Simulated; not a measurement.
**SeF4: field-gradient calculation**

- system: SeF4 (P2₁2₁2₁, 20 atoms in the cell)
- method: DFT, r2SCAN, plane-wave PAW, default files, scalar-relativistic, no spin polarisation

It belongs to a series of runs on one base structure; here: functional r2SCAN at the relaxed positions. Figures and captions count atoms from 1; the log counts them from 0 in places.

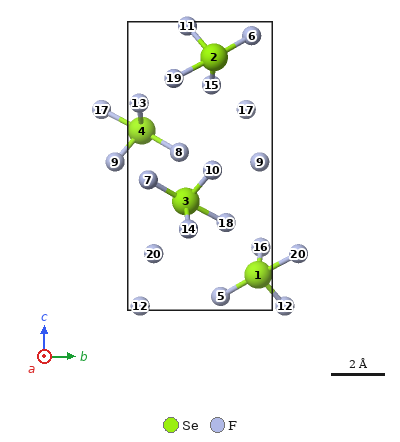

Figure 1. The structure as given in the input (ball-and-stick view of the cell of the calculation, along the a axis; bonded neighbours outside the cell are drawn too; atoms are numbered from 1 in the order of the input).

The input:
```yaml
crystal:
  lattice:
    - [4.99152358, 0.0, 0.0]
    - [0.0, 5.55930352, 0.0]
    - [0.0, 0.0, 11.08145944]
  atoms:
    - { symbol: Se, position: [0.3382916061, 0.9024883409, 0.1228765455] }
    - { symbol: Se, position: [0.8382916061, 0.5975116591, 0.8771234545] }
    - { symbol: Se, position: [0.6617083939, 0.4024883409, 0.3771234545] }
    - { symbol: Se, position: [0.1617083939, 0.0975116591, 0.6228765455] }
    - { symbol: F, position: [0.1669458243, 0.6426754999, 0.0478316166] }
    - { symbol: F, position: [0.6669458243, 0.8573245001, 0.9521683834] }
    - { symbol: F, position: [0.8330541757, 0.1426754999, 0.4521683834] }
    - { symbol: F, position: [0.3330541757, 0.3573245001, 0.5478316166] }
    - { symbol: F, position: [0.3007264414, 0.9131797872, 0.5144477632] }
    - { symbol: F, position: [0.8007264414, 0.5868202128, 0.4855522368] }
    - { symbol: F, position: [0.6992735586, 0.4131797872, 0.9855522368] }
    - { symbol: F, position: [0.1992735586, 0.0868202128, 0.0144477632] }
    - { symbol: F, position: [0.4346502367, 0.0795235485, 0.7183472976] }
    - { symbol: F, position: [0.9346502367, 0.4204764515, 0.2816527024] }
    - { symbol: F, position: [0.5653497633, 0.5795235485, 0.7816527024] }
    - { symbol: F, position: [0.0653497633, 0.9204764515, 0.2183472976] }
    - { symbol: F, position: [0.0286362213, 0.8196090042, 0.6960777076] }
    - { symbol: F, position: [0.5286362213, 0.6803909958, 0.3039222924] }
    - { symbol: F, position: [0.9713637787, 0.3196090042, 0.8039222924] }
    - { symbol: F, position: [0.4713637787, 0.1803909958, 0.1960777076] }
kpoints:
  mp_grid: { grid: [5, 4, 2] }
scf:
  occupations: { method: fermi_dirac, width: 0.01 }
hamiltonian:
  xc: r2scan
  pseudopotentials: { kind: paw }
output:
  forces: true
  stress: true
  populations: true
  efg: { contact_densities: true }
```

Launched with:
```bash
dft run input.yaml --threads 4 --pin off --max-ram 8192MiB --backend cpu --events-out ev --progress --plain --runs-dir out
```

Log:
```
Engine: dft, aarch64-unknown-linux-gnu
Pseudopotentials: kind: paw
Pseudopotential: Se, paw, valence charge 16, recommended cutoff 500 eV (meta_gga), Se.paw
Pseudopotential: F, paw, valence charge 7, recommended cutoff 500 eV (meta_gga), F.paw
Functional definition: r2SCAN
  parameter k0 = 0.174
  parameter k1 = 0.065
  parameter a1 = 4.9479
  exchange = r2scan_x(k0 = k0, k1 = k1, a1 = a1)
  correlation = r2scan_c
Crystal: 20 atoms, lattice volume = 307.504 Å³
Basis set: ecut = 500 eV, 7815 PW (Γ), exchange–correlation on 160×180×324 points (64 copies of the dense FFT grid, shifted against one another)
Bands: 108, of which v1, the nominal top of the filled ones, is band 88 counted from 1 (87 counted from 0)
Symmetry: 4 space group operations
Space group: P212121 (ITA 19), of the structure as read, at distance tolerance 6.7e-5 Å
k-points: 18 of 40
Non-local potential: Se, projectors of the file, l = 0: 2, l = 1: 2, l = 2: 3, l = 3: 1
Non-local potential: F, projectors of the file, l = 0: 2, l = 1: 2, l = 2: 1
PAW form: soft (Blöchl's): semilocal exchange-correlation on the pseudo side does not see the compensation charge
PAW frozen core: Se, regenerated for the run's functional (the file was generated under x = pbe(κ = 0.804, μ = 0.2195149727645171), c = pbe(β = 0.06672455060314922))
PAW frozen core: F, regenerated for the run's functional (the file was generated under x = pbe(κ = 0.804, μ = 0.2195149727645171), c = pbe(β = 0.06672455060314922))
PAW one-centre angular grid: Se, 590 points (default); XC on 160 Gauss nodes
PAW one-centre angular grid: F, 302 points (default); XC on 160 Gauss nodes
Initial density: superposition of atomic densities (neutral atoms: chi_scale 0, normalization atom), corrected by the library's trained network
Initial wavefunctions: pseudopotential atomic-orbital guess
Functional: x = r2scan, c = r2scan; τ floored in thin density (d = 2e-4 eV/Å³)
SCF iter   1: F=—  HF=-34857.911756 eV  |F-HF|=—  |Δ(HF+E_count)|=         —  Δρ=9.94e-3  dr2=2.97e-1  dr2_τ=8.36e-1  ethr=1.77e-3  ⟨swp⟩=5.6  Hψ=7684  notcnv=0  defer=44
preconditioner: auto → Resta (q_TF=auto, 2.486 Å⁻¹)  ε∞=3.0  [insulator: Δε(μ)=4.762 eV  Ē_g=17.456 eV  σ=0.010 eV  W_gap=1.00  n_scr=70 (ndim 8)  ℏωp=24.7 eV  f_vac=0.282  D(μ)=0.00/eV (n_scr^D=0)  ε∞_Penn≈3.0]
SCF iter   2: F=—  HF=-34858.047215 eV  |F-HF|=—  |Δ(HF+E_count)|=   1.35e-1  Δρ=4.63e-3  dr2=2.19e-2  dr2_τ=7.43e-3  ethr=1.69e-4  ⟨swp⟩=2.9  Hψ=3457  notcnv=0  defer=272
SCF iter   3: F=—  HF=-34858.051730 eV  |F-HF|=—  |Δ(HF+E_count)|=   4.52e-3  Δρ=1.94e-3  dr2=6.62e-3  dr2_τ=7.72e-4  ethr=1.24e-5  ⟨swp⟩=3.0  Hψ=3344  notcnv=0  defer=272
SCF iter   4: F=—  HF=-34858.052671 eV  |F-HF|=—  |Δ(HF+E_count)|=   9.41e-4  Δρ=3.08e-4  dr2=1.84e-4  dr2_τ=2.14e-5  ethr=3.76e-6  ⟨swp⟩=2.0  Hψ=2696  notcnv=0  defer=272
SCF iter   5: F=—  HF=-34858.052774 eV  |F-HF|=—  |Δ(HF+E_count)|=   1.02e-4  Δρ=1.00e-4  dr2=2.61e-5  dr2_τ=2.52e-6  ethr=1.05e-7  ⟨swp⟩=2.0  Hψ=3256  notcnv=0  defer=272
SCF iter   6: F=—  HF=-34858.052880 eV  |F-HF|=—  |Δ(HF+E_count)|=   1.06e-4  Δρ=5.07e-5  dr2=5.53e-6  dr2_τ=5.08e-7  ethr=1.49e-8  ⟨swp⟩=2.2  Hψ=2976  notcnv=0  defer=272
SCF iter   7: F=—  HF=-34858.052881 eV  |F-HF|=—  |Δ(HF+E_count)|=   1.01e-6  Δρ=1.71e-5  dr2=5.90e-7  dr2_τ=6.33e-8  ethr=3.14e-9  ⟨swp⟩=2.0  Hψ=2896  notcnv=0  defer=272
SCF iter   8: F=-34858.052881 eV  HF=-34858.052881 eV  |F-HF|=8.08e-8  |Δ(HF+E_count)|=   5.73e-7  Δρ=3.93e-6  dr2=4.72e-8  dr2_τ=3.27e-9  ethr=5.68e-11  ⟨swp⟩=10.6  Hψ=9435  notcnv=0
SCF 1 converged in 8 iterations: F = -34858.052881 eV  dr2 = 4.72e-8
  greatest PAW one-centre occupation: 1.000 electrons in one spin orbital (limit 2), on the Se atom at site 1 (counted from 0), in its partial waves of l = 2
```

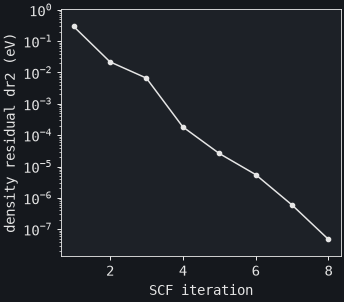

Figure 2. Convergence of the self-consistent field: density residual dr2 against the SCF iteration. The residual falls at every step.

```
SCF converged after 8 iterations
Free energy (F): -34858.052881 eV
Harris-Foulkes:  -34858.052881 eV  (|F-HF|=8.08e-8)
Internal energy: -34858.052881 eV  (E = F + TS)
E sigma→0 (E₀):  -34858.052881 eV
Fermi energy:    2.872866 eV
--- Per-component energies (eV) ---
  E_band       = -3105.340946
  E_kinetic    = 3762.006110
  E_local      = -23409.844734  (includes V_loc(G=0)·N_el)
  E_nonlocal   = -1178.086165
  E_hartree    = 10072.280348
  E_xc         = -1639.561342
  E_vxc        = -2260.873766  (∫ρ·V_xc dr)
  E_paw        = -10969.721665  (= ΣΔE_a)
  E_vpaw       = -324.897379  (= ΣTr[D̂ρ^β])
  E_aug_tail   = 0.015735  (compensation charges beyond the density's cutoff)
  E_vtau       = 161.776289  (kinetic-family band-sum trace: ∫τ·v_τ [+ j·A + Jᵃ·Aᵃ] dr)
  E_ewald      = -11487.579824
  E_core_change = -7.561345  (= ΣΔE_core)
  E_smearing   = -0.000000  (= −TS)
  E_closure    = -0.000000  (closes the sum)
  Σ components = -34858.052881   (vs F -34858.052881, Δ=0.00e0)
--- Forces (eV/Å), atoms counted from 1 ---
  atom   1  Se    -0.71216251     0.41820959    -0.05887262
  atom   2  Se    -0.71216251    -0.41820959     0.05887262
  atom   3  Se     0.71216251     0.41820959     0.05887262
  atom   4  Se     0.71216251    -0.41820959    -0.05887262
  atom   5  F      0.10496443     0.37200318     0.18685519
  atom   6  F      0.10496443    -0.37200318    -0.18685519
  atom   7  F     -0.10496443     0.37200318    -0.18685519
  atom   8  F     -0.10496443    -0.37200318     0.18685519
  atom   9  F     -0.27761916     0.46571175     0.53321163
  atom  10  F     -0.27761916    -0.46571175    -0.53321163
  atom  11  F      0.27761916     0.46571175    -0.53321163
  atom  12  F      0.27761916    -0.46571175     0.53321163
  atom  13  F     -0.57906969     0.02824544    -0.47612334
  atom  14  F     -0.57906969    -0.02824544     0.47612334
  atom  15  F      0.57906969     0.02824544     0.47612334
  atom  16  F      0.57906969    -0.02824544    -0.47612334
  atom  17  F      0.22122725     0.31572912    -0.20125230
  atom  18  F      0.22122725    -0.31572912     0.20125230
  atom  19  F     -0.22122725     0.31572912     0.20125230
  atom  20  F     -0.22122725    -0.31572912    -0.20125230
  max |Σ_I F_I| component: 8.33e-17 eV/Å
--- Stress (GPa, compression-positive) ---
       -2.249438       0.000000       0.000000
        0.000000      -2.790414       0.000000
        0.000000       0.000000      -2.643402
  P = ⅓ Tr σ = -2.5611 GPa (-25.611 kbar)
--- PAW observables at the nuclei: V_zz in 10²¹ V/m², potentials from the cell's mean, atoms counted from 1 ---
  atom   1  Se V_zz =   -26.263599   η = 0.2924   by run symmetry: allowed
            electrostatic potential = -4699.784516 V   contact ρ = 262725.961182 e/Å³
  atom   2  Se V_zz =   -26.263599   η = 0.2924   by run symmetry: allowed
            electrostatic potential = -4699.784516 V   contact ρ = 262725.961182 e/Å³
  atom   3  Se V_zz =   -26.263599   η = 0.2924   by run symmetry: allowed
            electrostatic potential = -4699.784516 V   contact ρ = 262725.961182 e/Å³
  atom   4  Se V_zz =   -26.263599   η = 0.2924   by run symmetry: allowed
            electrostatic potential = -4699.784516 V   contact ρ = 262725.961182 e/Å³
  atom   5  F  V_zz =   +16.317677   η = 0.1629   by run symmetry: allowed
            electrostatic potential = -733.876693 V   contact ρ = 3122.926982 e/Å³
  atom   6  F  V_zz =   +16.317677   η = 0.1629   by run symmetry: allowed
            electrostatic potential = -733.876693 V   contact ρ = 3122.926982 e/Å³
  atom   7  F  V_zz =   +16.317677   η = 0.1629   by run symmetry: allowed
            electrostatic potential = -733.876693 V   contact ρ = 3122.926982 e/Å³
  atom   8  F  V_zz =   +16.317677   η = 0.1629   by run symmetry: allowed
            electrostatic potential = -733.876693 V   contact ρ = 3122.926982 e/Å³
  atom   9  F  V_zz =   +24.873572   η = 0.0927   by run symmetry: allowed
            electrostatic potential = -732.665106 V   contact ρ = 3124.020859 e/Å³
  atom  10  F  V_zz =   +24.873572   η = 0.0927   by run symmetry: allowed
            electrostatic potential = -732.665106 V   contact ρ = 3124.020859 e/Å³
  atom  11  F  V_zz =   +24.873572   η = 0.0927   by run symmetry: allowed
            electrostatic potential = -732.665106 V   contact ρ = 3124.020859 e/Å³
  atom  12  F  V_zz =   +24.873572   η = 0.0927   by run symmetry: allowed
            electrostatic potential = -732.665106 V   contact ρ = 3124.020859 e/Å³
  atom  13  F  V_zz =   +24.650572   η = 0.1131   by run symmetry: allowed
            electrostatic potential = -732.672848 V   contact ρ = 3123.958192 e/Å³
  atom  14  F  V_zz =   +24.650572   η = 0.1131   by run symmetry: allowed
            electrostatic potential = -732.672848 V   contact ρ = 3123.958192 e/Å³
  atom  15  F  V_zz =   +24.650572   η = 0.1131   by run symmetry: allowed
            electrostatic potential = -732.672848 V   contact ρ = 3123.958192 e/Å³
  atom  16  F  V_zz =   +24.650572   η = 0.1131   by run symmetry: allowed
            electrostatic potential = -732.672848 V   contact ρ = 3123.958192 e/Å³
  atom  17  F  V_zz =   +17.030932   η = 0.1180   by run symmetry: allowed
            electrostatic potential = -733.884940 V   contact ρ = 3122.839393 e/Å³
  atom  18  F  V_zz =   +17.030932   η = 0.1180   by run symmetry: allowed
            electrostatic potential = -733.884940 V   contact ρ = 3122.839393 e/Å³
  atom  19  F  V_zz =   +17.030932   η = 0.1180   by run symmetry: allowed
            electrostatic potential = -733.884940 V   contact ρ = 3122.839393 e/Å³
  atom  20  F  V_zz =   +17.030932   η = 0.1180   by run symmetry: allowed
            electrostatic potential = -733.884940 V   contact ρ = 3122.839393 e/Å³
--- Band table (eV; the first three rows and the last of 18) ---
  k-point 0: bands = ["-49.9824", "-49.9823", "-49.9823", "-49.9821", "-49.9586", "-49.9586", "-49.9586", "-49.9586", "-49.8988", "-49.8988", "-49.8987", "-49.8987", "-49.8462", "-49.8462", "-49.8462", "-49.8461", "-49.8214", "-49.8214", "-49.8214", "-49.8213", "-24.7170", "-24.6158", "-24.6019", "-24.5080", "-23.4441", "-23.4228", "-23.4040", "-23.3681", "-22.2801", "-22.2716", "-22.2496", "-22.1816", "-22.1212", "-22.0275", "-22.0201", "-21.9863", "-12.1498", "-11.7528", "-11.7458", "-11.3337", "-6.1497", "-6.0216", "-5.9377", "-5.8364", "-5.8047", "-5.7922", "-5.5178", "-5.3106", "-5.2808", "-4.8263", "-4.7536", "-4.6685", "-3.4410", "-3.3567", "-3.2840", "-3.1815", "-3.1660", "-3.1646", "-3.0885", "-3.0018", "-2.9188", "-2.9170", "-2.7325", "-2.6796", "-2.5757", "-2.5232", "-2.3617", "-2.2035", "-2.0584", "-1.9401", "-1.9214", "-1.8314", "-1.7445", "-1.6885", "-1.6006", "-1.5409", "-1.5097", "-1.4667", "-1.4264", "-1.3996", "-1.3798", "-1.2684", "-1.2284", "-1.1486", "-0.8138", "-0.3006", "-0.1613", "0.5697", "5.2520", "5.6402", "5.6525", "5.6796", "6.6899", "6.7697", "6.9490", "7.0527", "7.6189", "7.7750", "7.9735", "8.0498", "9.9429", "11.4215", "11.5375", "13.0281", "13.5745", "13.6874", "13.9430", "14.3484"]
  k-point 1: bands = ["-49.9824", "-49.9824", "-49.9822", "-49.9822", "-49.9586", "-49.9586", "-49.9586", "-49.9586", "-49.8988", "-49.8988", "-49.8987", "-49.8987", "-49.8462", "-49.8462", "-49.8461", "-49.8461", "-49.8214", "-49.8214", "-49.8213", "-49.8213", "-24.6850", "-24.6850", "-24.5363", "-24.5363", "-23.4378", "-23.4378", "-23.3817", "-23.3817", "-22.2783", "-22.2783", "-22.2203", "-22.2203", "-22.0760", "-22.0760", "-21.9944", "-21.9944", "-12.0337", "-12.0337", "-11.4574", "-11.4574", "-6.0678", "-6.0678", "-5.9838", "-5.9838", "-5.6506", "-5.6506", "-5.5364", "-5.5364", "-5.0516", "-5.0516", "-4.6591", "-4.6591", "-3.3544", "-3.3544", "-3.2889", "-3.2889", "-3.1779", "-3.1779", "-3.0428", "-3.0428", "-2.8816", "-2.8816", "-2.7400", "-2.7400", "-2.5427", "-2.5427", "-2.2269", "-2.2269", "-2.0670", "-2.0670", "-1.8487", "-1.8487", "-1.7027", "-1.7027", "-1.5976", "-1.5976", "-1.4952", "-1.4952", "-1.4078", "-1.4078", "-1.3385", "-1.3385", "-1.1804", "-1.1804", "-0.6445", "-0.6445", "0.3082", "0.3082", "5.3493", "5.3493", "5.7866", "5.7866", "6.6413", "6.6413", "7.0850", "7.0850", "7.7177", "7.7177", "7.9634", "7.9634", "10.3901", "10.3901", "12.6379", "12.6379", "13.6309", "13.6309", "14.0433", "14.0433"]
  k-point 2: bands = ["-49.9824", "-49.9823", "-49.9822", "-49.9822", "-49.9586", "-49.9586", "-49.9586", "-49.9586", "-49.8988", "-49.8988", "-49.8987", "-49.8987", "-49.8462", "-49.8462", "-49.8462", "-49.8461", "-49.8214", "-49.8214", "-49.8214", "-49.8213", "-24.6872", "-24.6116", "-24.5965", "-24.5337", "-23.4390", "-23.4175", "-23.4151", "-23.3752", "-22.2830", "-22.2769", "-22.2359", "-22.1905", "-22.1176", "-22.0476", "-22.0194", "-21.9860", "-12.0944", "-11.8078", "-11.6740", "-11.3748", "-6.1231", "-6.0646", "-5.8858", "-5.8536", "-5.8506", "-5.7204", "-5.4543", "-5.3125", "-5.2526", "-4.9224", "-4.8105", "-4.6469", "-3.3828", "-3.3398", "-3.2829", "-3.1966", "-3.1752", "-3.1335", "-3.0490", "-3.0252", "-2.8812", "-2.8624", "-2.7673", "-2.7032", "-2.5392", "-2.4671", "-2.3200", "-2.2524", "-2.0408", "-2.0185", "-1.9458", "-1.8326", "-1.7715", "-1.6558", "-1.6247", "-1.6124", "-1.4971", "-1.4670", "-1.4324", "-1.4111", "-1.3869", "-1.3072", "-1.2286", "-1.1769", "-0.7423", "-0.4025", "-0.1334", "0.4226", "5.1875", "5.4827", "5.8414", "5.8464", "6.7820", "6.7994", "6.9460", "7.1173", "7.4191", "7.8232", "7.8535", "8.0136", "10.4239", "11.6425", "11.8123", "12.7063", "12.9315", "13.3944", "13.5749", "13.9882"]
  k-point 17: bands = ["-49.9823", "-49.9823", "-49.9823", "-49.9823", "-49.9586", "-49.9586", "-49.9586", "-49.9586", "-49.8987", "-49.8987", "-49.8987", "-49.8987", "-49.8462", "-49.8462", "-49.8462", "-49.8462", "-49.8214", "-49.8214", "-49.8214", "-49.8214", "-24.6017", "-24.6017", "-24.5888", "-24.5888", "-23.4149", "-23.4149", "-23.4051", "-23.4051", "-22.2668", "-22.2668", "-22.2448", "-22.2448", "-22.0703", "-22.0703", "-22.0416", "-22.0416", "-11.8112", "-11.8112", "-11.6738", "-11.6738", "-6.0507", "-6.0507", "-5.9918", "-5.9918", "-5.5937", "-5.5937", "-5.5129", "-5.5129", "-5.0045", "-5.0045", "-4.9183", "-4.9183", "-3.2694", "-3.2694", "-3.1934", "-3.1934", "-3.1179", "-3.1179", "-3.1072", "-3.1072", "-2.7696", "-2.7696", "-2.7135", "-2.7135", "-2.3417", "-2.3417", "-2.3325", "-2.3325", "-1.9735", "-1.9735", "-1.9716", "-1.9716", "-1.6590", "-1.6590", "-1.6324", "-1.6324", "-1.4391", "-1.4391", "-1.4148", "-1.4148", "-1.3236", "-1.3236", "-1.2654", "-1.2654", "-0.4338", "-0.4338", "-0.2158", "-0.2158", "5.6016", "5.6016", "5.7766", "5.7766", "6.7308", "6.7308", "6.8007", "6.8007", "7.7420", "7.7420", "7.7736", "7.7736", "12.5000", "12.5000", "12.5338", "12.5338", "13.1296", "13.1296", "13.2500", "13.2500"]
--- Löwdin populations: 20 sites ---
  site symbol       q [e]
     0     Se     13.9999
     1     Se     13.9999
     2     Se     13.9999
     3     Se     13.9999
     4      F      7.5002
     5      F      7.5002
     6      F      7.5002
     7      F      7.5002
     8      F      7.3741
     9      F      7.3741
    10      F      7.3741
    11      F      7.3741
    12      F      7.3787
    13      F      7.3787
    14      F      7.3787
    15      F      7.3787
    16      F      7.5040
    17      F      7.5040
    18      F      7.5040
    19      F      7.5040
  spilling = 0.005525 (of n_electrons = 176.000000)
```

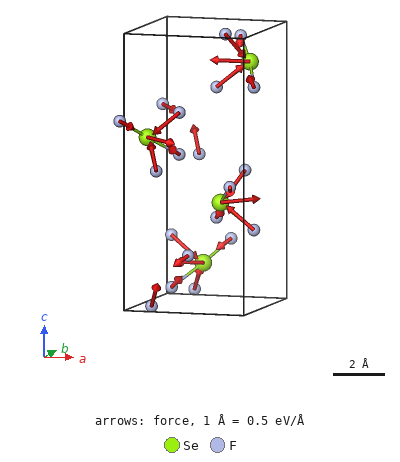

Figure 3. Forces on the atoms as red arrows (ball-and-stick view of the cell of the calculation, seen slightly off an axis; bonded neighbours outside the cell are drawn too). The largest act on all 4 Se atoms (0.83 eV/Å); F9, F10, F11, F12 (0.76 eV/Å); F13, F14, F15, F16 (0.75 eV/Å); F5, F6, F7, F8, F17, F18 and 2 more (0.43 eV/Å). Atoms are counted from 1 in the order of the input and aren't labelled in the picture. The geometry is not a stationary point of this energy.

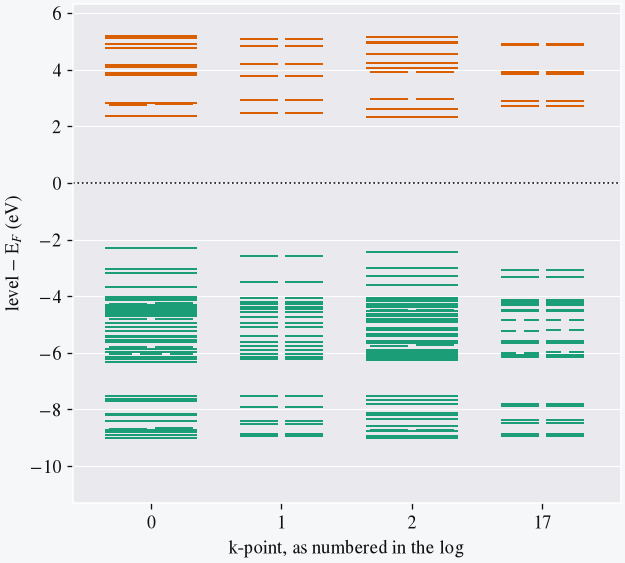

Figure 4. Kohn–Sham levels near the Fermi level (dotted) at the few k-points that the log prints; levels within 0.02 eV of each other stand side by side. Among these points the highest filled and lowest empty levels are 4.62 eV apart, which is the gap on the mesh.

Key numbers:

```csv
quantity,value
outcome,converged
space group (tolerance 0.01 Å),P2₁2₁2₁ (19)
electrons treated,176
free energy,−34858.0529 eV
Fermi energy,2.873 eV
gap on the k-point mesh,4.62 eV
pressure,−2.56 GPa
field gradient V_zz (10²¹ V/m²),"Se −26.26, Se −26.26, Se −26.26, Se −26.26, F 16.32, F 16.32, F 16.32, F 16.32 (the first 8 of 20 sites)"
largest force (length of the vector),0.828 eV/Å
hardware,"4 threads of Arm Neoverse V2, 24 GiB of memory available, shared host"
wall time,39 s (CPU time 2.5 min)
peak memory,1.7 GiB
```
